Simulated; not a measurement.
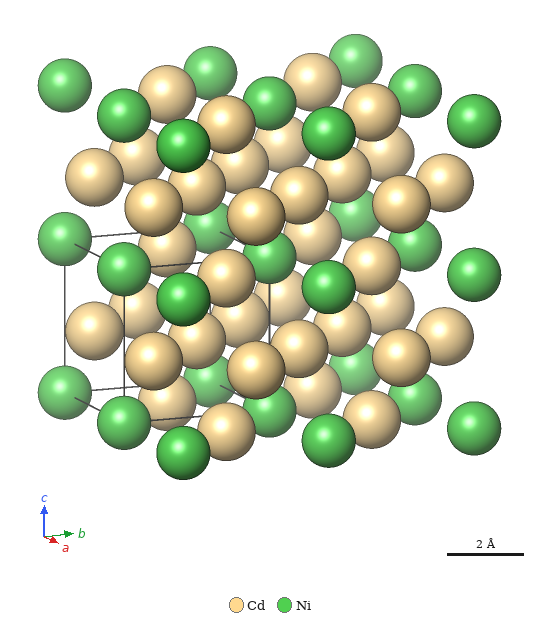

Figure 1. The input geometry (spheres-only view of the cell of the calculation, repeated 2 × 2 × 2, seen slightly off an axis).

**Cd3Ni: single-point calculation**

Cd3Ni (4 atoms in the cell), computed with DFT PBEsol, scalar-relativistic, plane waves, PAW, no spin polarisation.

The structure derives from a Materials Project entry.

**The program's output**
```
Engine: dft, aarch64-unknown-linux-gnu
Pseudopotentials: kind: paw
Pseudopotential: Cd, paw, valence charge 20, recommended cutoff 420 eV (normal), Cd.paw
Pseudopotential: Ni, paw, valence charge 18, recommended cutoff 420 eV (normal), Ni.paw
Functional definition: PBEsol
  exchange = pbesol_x
  correlation = pbesol_c
Crystal: 4 atoms, lattice volume = 73.040 Å³
Basis set: ecut = 420 eV, 1365 PW (Γ), exchange–correlation on 60×60×60 points (8 copies of the dense FFT grid, shifted against one another)
Bands: 47, of which v1, the nominal top of the filled ones, is band 39 counted from 1 (38 counted from 0)
Symmetry: 48 space group operations
Space group: Pm-3m (ITA 221), of the structure as read, at distance tolerance 4.2e-5 Å
k-points: 35 of 512
Non-local potential: Cd, projectors of the file, l = 0: 3, l = 1: 2, l = 2: 2, l = 3: 1
Non-local potential: Ni, projectors of the file, l = 0: 3, l = 1: 2, l = 2: 3, l = 3: 1
PAW form: soft (Blöchl's): semilocal exchange-correlation on the pseudo side does not see the compensation charge
PAW frozen core: Cd, regenerated for the run's functional, and the local potential with it (the file was generated under x = pbe(κ = 0.804, μ = 0.2195149727645171), c = pbe(β = 0.06672455060314922))
PAW frozen core: Ni, regenerated for the run's functional, and the local potential with it (the file was generated under x = pbe(κ = 0.804, μ = 0.2195149727645171), c = pbe(β = 0.06672455060314922))
PAW one-centre angular grid: Cd, 590 points (default); XC on 64 Gauss nodes
PAW one-centre angular grid: Ni, 590 points (default); XC on 64 Gauss nodes
Initial density: superposition of atomic densities (neutral atoms: chi_scale 0, normalization atom), corrected by the library's trained network
Initial wavefunctions: pseudopotential atomic-orbital guess
Functional: x = pbesol(κ = 0.804, μ = 0.12345679012345678), c = pbesol(β = 0.046)
SCF iter   1: F=—  HF=-30356.848793 eV  |F-HF|=—  |Δ(HF+E_count)|=         —  Δρ=2.31e-2  dr2=3.19e-1  ethr=1.77e-3  ⟨swp⟩=6.2  Hψ=5527  notcnv=0  defer=11
preconditioner: auto → Kerker (q_TF=auto, 2.758 Å⁻¹)  [metal: Δε(μ)=0.068 eV  Ē_g=11.874 eV  σ=0.050 eV  W_gap=0.49  n_scr=26 (ndim 8)  ℏωp=29.5 eV  f_vac=0.000  D(μ)=2.99/eV (n_scr^D=26)]
SCF iter   2: F=—  HF=-30356.828489 eV  |F-HF|=—  |Δ(HF+E_count)|=   2.03e-2  Δρ=9.47e-3  dr2=6.46e-2  ethr=4.09e-4  ⟨swp⟩=2.0  Hψ=2098  notcnv=0  defer=75
SCF iter   3: F=—  HF=-30356.823487 eV  |F-HF|=—  |Δ(HF+E_count)|=   5.00e-3  Δρ=1.69e-3  dr2=3.79e-3  ethr=8.28e-5  ⟨swp⟩=1.7  Hψ=1611  notcnv=0  defer=82
SCF iter   4: F=—  HF=-30356.823181 eV  |F-HF|=—  |Δ(HF+E_count)|=   3.06e-4  Δρ=3.87e-4  dr2=1.09e-4  ethr=4.86e-6  ⟨swp⟩=1.9  Hψ=1710  notcnv=0  defer=82
SCF iter   5: F=—  HF=-30356.823164 eV  |F-HF|=—  |Δ(HF+E_count)|=   1.69e-5  Δρ=2.14e-4  dr2=4.74e-5  ethr=1.39e-7  ⟨swp⟩=2.1  Hψ=2330  notcnv=0  defer=82
SCF iter   6: F=—  HF=-30356.823243 eV  |F-HF|=—  |Δ(HF+E_count)|=   7.88e-5  Δρ=3.73e-5  dr2=1.06e-6  ethr=6.08e-8  ⟨swp⟩=1.4  Hψ=1607  notcnv=0  defer=82
SCF iter   7: F=—  HF=-30356.823243 eV  |F-HF|=—  |Δ(HF+E_count)|=   2.47e-7  Δρ=1.68e-5  dr2=2.58e-7  ethr=1.28e-10  ⟨swp⟩=8.9  Hψ=7500  notcnv=0
SCF iter   8: F=-30356.823243 eV  HF=-30356.823243 eV  |F-HF|=2.28e-8  |Δ(HF+E_count)|=   3.62e-8  Δρ=6.03e-6  dr2=3.34e-8  ethr=1.28e-10  ⟨swp⟩=3.9  Hψ=5207  notcnv=0
SCF 1 converged in 8 iterations: F = -30356.823243 eV  dr2 = 3.34e-8
  greatest PAW one-centre occupation: 1.001 electrons in one spin orbital (limit 2), on the Ni atom at site 3 (counted from 0), in its partial waves of l = 1
```

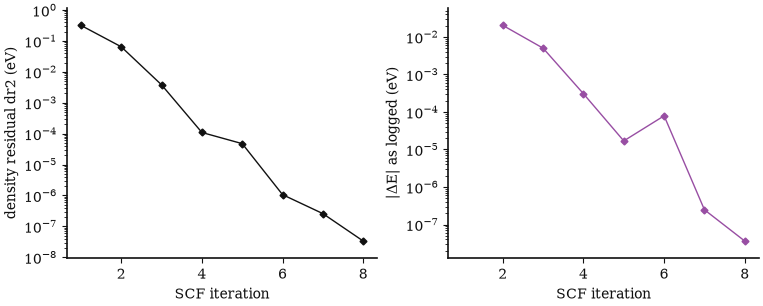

Figure 2. Convergence of the self-consistent field: density residual dr2 and size of the energy change against the SCF iteration. The residual falls at every step.

```
SCF converged after 8 iterations
Free energy (F): -30356.823243 eV
Harris-Foulkes:  -30356.823243 eV  (|F-HF|=2.28e-8)
Internal energy: -30356.820433 eV  (E = F + TS)
E sigma→0 (E₀):  -30356.821838 eV
Entropy (-TS):   -0.002810 eV (-0.702 meV/atom)
Fermi energy:    15.473232 eV
--- Per-component energies (eV) ---
  E_band       = -1443.572618
  E_kinetic    = 1797.514336
  E_local      = -12197.152604  (includes V_loc(G=0)·N_el)
  E_nonlocal   = 752.191063
  E_hartree    = 5563.903217
  E_xc         = -610.533913
  E_vxc        = -772.071636  (∫ρ·V_xc dr)
  E_paw        = -13641.018615  (= ΣΔE_a)
  E_vpaw       = -2151.851727  (= ΣTr[D̂ρ^β])
  E_aug_tail   = 0.000502  (compensation charges beyond the density's cutoff)
  E_ewald      = -12022.947586
  E_core_change = 1.223168  (= ΣΔE_core)
  E_smearing   = -0.002810  (= −TS)
  E_closure    = 0.000000  (closes the sum)
  Σ components = -30356.823243   (vs F -30356.823243, Δ=0.00e0)
--- Forces (eV/Å), atoms counted from 1 ---
  atom   1  Cd     0.00000000     0.00000000     0.00000000
  atom   2  Cd    -0.00000000    -0.00000000     0.00000000
  atom   3  Cd     0.00000000    -0.00000000    -0.00000000
  atom   4  Ni    -0.00000000    -0.00000000    -0.00000000
  max |Σ_I F_I| component: 1.38e-28 eV/Å
--- Stress (GPa, compression-positive) ---
       -5.585666       0.000000       0.000000
        0.000000      -5.585666       0.000000
        0.000000       0.000000      -5.585666
  P = ⅓ Tr σ = -5.5857 GPa (-55.857 kbar)
--- Band table (eV; the first three rows and the last of 35) ---
  k-point 0: bands = ["-87.3406", "-87.3336", "-87.3336", "-86.6746", "-48.4674", "-48.4674", "-48.4674", "-48.3892", "-48.3892", "-48.3892", "-48.3864", "-48.3864", "-48.3864", "-47.2445", "-47.2445", "-47.2445", "5.3088", "5.6614", "5.6614", "5.6614", "6.0557", "6.0557", "6.4586", "6.8393", "6.8393", "6.8393", "7.1383", "7.1383", "7.5074", "7.5995", "7.5995", "7.5995", "14.0760", "14.0760", "14.5300", "14.5300", "14.5300", "15.1574", "15.1574", "15.1574", "18.6847", "18.6847", "18.9776", "23.6455", "23.6455", "23.6455", "23.8171"]
  k-point 1: bands = ["-87.3403", "-87.3338", "-87.3336", "-86.6746", "-48.4668", "-48.4668", "-48.4662", "-48.3895", "-48.3895", "-48.3892", "-48.3876", "-48.3867", "-48.3867", "-47.2446", "-47.2446", "-47.2446", "5.3714", "5.6776", "5.7122", "5.7122", "6.0710", "6.1088", "6.5981", "6.8214", "6.8339", "6.8339", "7.0963", "7.1401", "7.4687", "7.5009", "7.5009", "7.5996", "13.5470", "14.0784", "14.3666", "14.3666", "14.5270", "14.6550", "15.5377", "15.5377", "18.7174", "18.9201", "20.0805", "23.0603", "23.0603", "23.0733", "23.2049"]
  k-point 2: bands = ["-87.3397", "-87.3345", "-87.3336", "-86.6746", "-48.4652", "-48.4652", "-48.4632", "-48.3908", "-48.3905", "-48.3905", "-48.3893", "-48.3873", "-48.3873", "-47.2447", "-47.2446", "-47.2446", "5.5381", "5.7189", "5.8608", "5.8608", "6.1034", "6.2541", "6.7759", "6.8115", "6.8115", "6.8453", "7.1422", "7.1664", "7.2516", "7.2516", "7.3608", "7.5998", "11.9901", "14.0844", "14.1736", "14.1736", "14.5034", "14.5198", "16.3540", "16.3540", "18.8182", "19.1030", "21.6965", "21.6965", "21.9840", "22.1013", "22.5369"]
  k-point 34: bands = ["-87.3359", "-87.3359", "-87.3359", "-86.6746", "-48.5014", "-48.4367", "-48.4367", "-48.4142", "-48.4142", "-48.4142", "-48.3712", "-48.3712", "-48.3712", "-47.2446", "-47.2446", "-47.2446", "5.7727", "5.7727", "5.7727", "5.7748", "6.3196", "6.3196", "6.3196", "6.8318", "6.8318", "6.8318", "7.0333", "7.0333", "7.4938", "7.4938", "7.4938", "12.7726", "13.2766", "13.2766", "13.2766", "13.6132", "13.6132", "13.6132", "14.5987", "14.5987", "16.1960", "16.1960", "16.1960", "16.5330", "29.1506", "29.5865", "29.5865"]
--- Bader charges: 4 sites ---
  site symbol  charge [e]  shift [e]
     0     Cd      0.0627     0.0000
     1     Cd      0.0627     0.0000
     2     Cd      0.0627     0.0000
     3     Ni     -0.1882     0.0000
  estimated error of the sums over rays = 2.5e-4 e
```

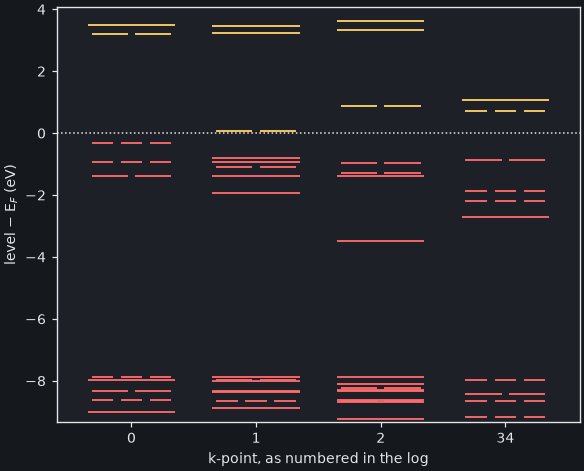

Figure 3. Kohn–Sham levels near the Fermi level (dotted) at the few k-points that the log prints; levels within 0.02 eV of each other stand side by side. The system is metallic on the full mesh.

This output came from the following input.

**The input**
```yaml
crystal:
  lattice:
    - [4.180107, 0.0, 0.0]
    - [0.0, 4.180107, 0.0]
    - [0.0, 0.0, 4.180107]
  atoms:
    - { symbol: Cd, position: [0.0, 0.5, 0.5] }
    - { symbol: Cd, position: [0.5, 0.0, 0.5] }
    - { symbol: Cd, position: [0.5, 0.5, 0.0] }
    - { symbol: Ni, position: [0.0, 0.0, 0.0] }
basis:
  ecutwfc: 420
  fft_grid_basis: typed
kpoints:
  mp_grid: { grid: [8, 8, 8] }
hamiltonian:
  xc: pbesol
  pseudopotentials: { kind: paw }
scf:
  occupations: { method: gaussian, width: 0.05 }
output:
  forces: true
  stress: true
  eigenvalues: true
  bader: true
  write_density: true
  volumetric_format: npy
```

Run as:
```bash
dft run input.yaml --threads 1 --pin off --max-ram 2560MiB --backend cpu --events-out ev --progress --plain --runs-dir out
```

**Results in brief**

- outcome: converged
- space group (tolerance 0.01 Å): Pm-3m (221)
- electrons treated: 78
- free energy: −30356.8232 eV
- Fermi energy: 15.473 eV
- gap on the k-point mesh: none (metallic)
- pressure: −5.59 GPa
- largest force (length of the vector): under 0.001 eV/Å
- hardware: 1 thread of Arm Neoverse N1, 98 GiB of memory available, shared host
- wall time: 24 s
- peak memory: 0.38 GiB

**Notes**

The run has no spin polarisation, so a magnetic state may lie lower. The cell is under a tension of 5.6 GPa at this level, so it is not at its equilibrium volume.
